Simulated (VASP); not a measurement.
# Nb₄GaSe₈: electron bands, by element

Nb₄GaSe₈, cubic, space group F4̄3m (No. 216), a = 10.357 Å. Calculated in VASP with the TB-mBJ functional (4 × 4 × 4 k-points). The size of the dots shows how much of each state lies on each element, as shares of the weight projected on atoms.

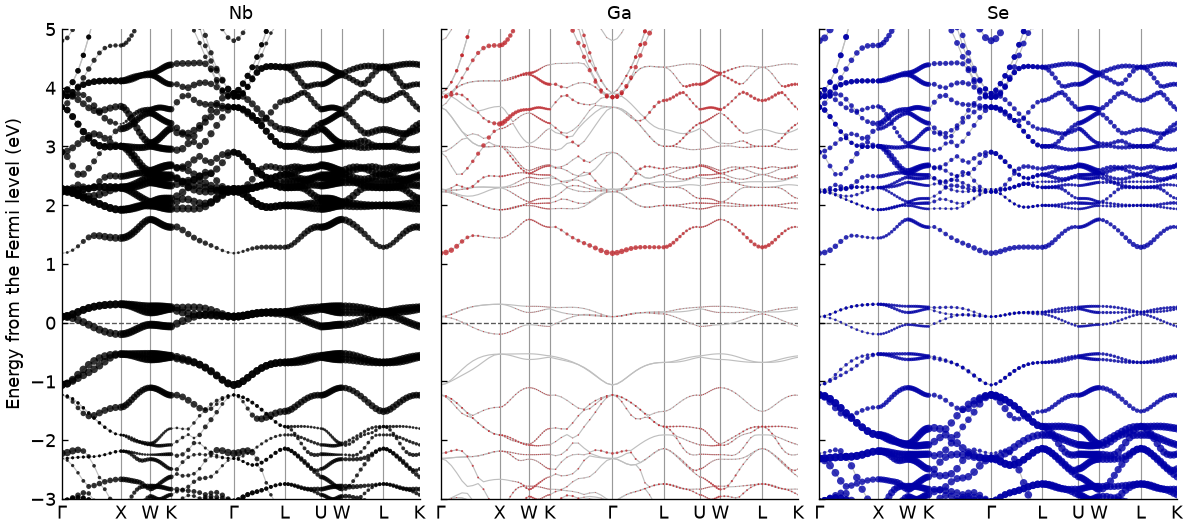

Within 0.3 eV of the Fermi level the states on these lines have 87 % of their weight on Nb, 12 % on Se and 1 % on Ga. Spin–orbit coupling isn't included.

Cost of the run (VASP, SCF and bands, TB-mBJ, Nb4GaSe8, 13 atoms, k-mesh 4×4×4, cutoff 400 eV): 3.9 min of wall time on 8 MPI ranks of Intel Xeon 6975P-C (Granite Rapids), shared host.
